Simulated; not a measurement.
# TiTe₂: what Al Kα photoemission sees of the valence band

TiTe₂ (space group P3̄m1, No. 164); a = 3.777 Å and c = 6.498 Å. Calculated with the LDA functional (a plane-wave cutoff of 420 eV and 12 × 12 × 4 k-points); the density of states was taken on 12 × 12 × 6 k-points. Each shell's density of states is weighted with its atomic cross section and its angular factor (linearly polarised light, analyser at 30°) and broadened (Gaussian of 0.1 eV, Lorentzian of 0.1 eV growing by 0.05 eV per eV of depth).

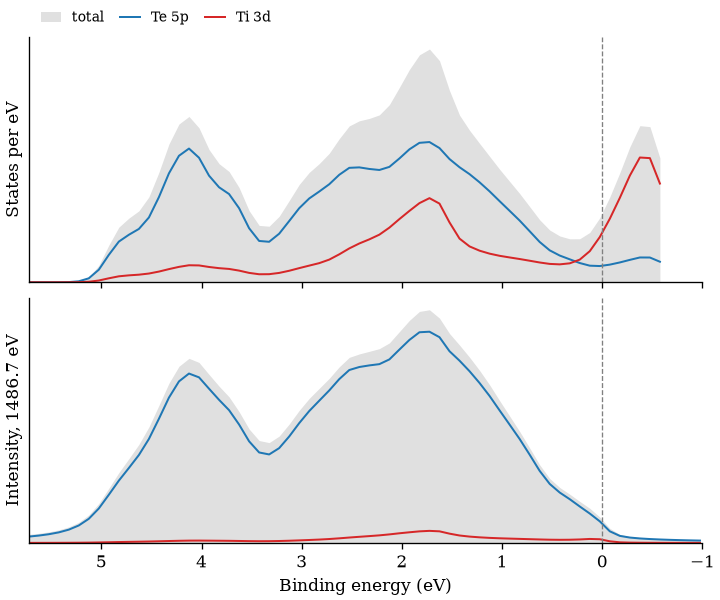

Of the filled states in the plot 68 % are Te 5p, but they give 91 % of the intensity that these states yield at 1486.7 eV, since their cross section per electron is the larger one. In the plot the spectrum peaks at 1.7 eV (Te 5p, 90 %) and 4.1 eV (Te 5p, 91 %). Another strong line lies outside the plot: Te 5s at 10.7 eV.

Measured spectra hold satellites and a background too, and their peaks are shifted by self-energy effects. By the usual oxidation states every shell is full or empty here, so LDA may have closed a gap that the real material has. Spin–orbit coupling is left out; with Te it would split and shift some states.

The run (SCF, fields at the nuclei and DOS, LDA, TiTe2, 3 atoms, k-mesh 12×12×4, cutoff 420 eV, dense mesh 12×12×6) took 6.2 s on 4 threads of Arm Neoverse V1, shared host.
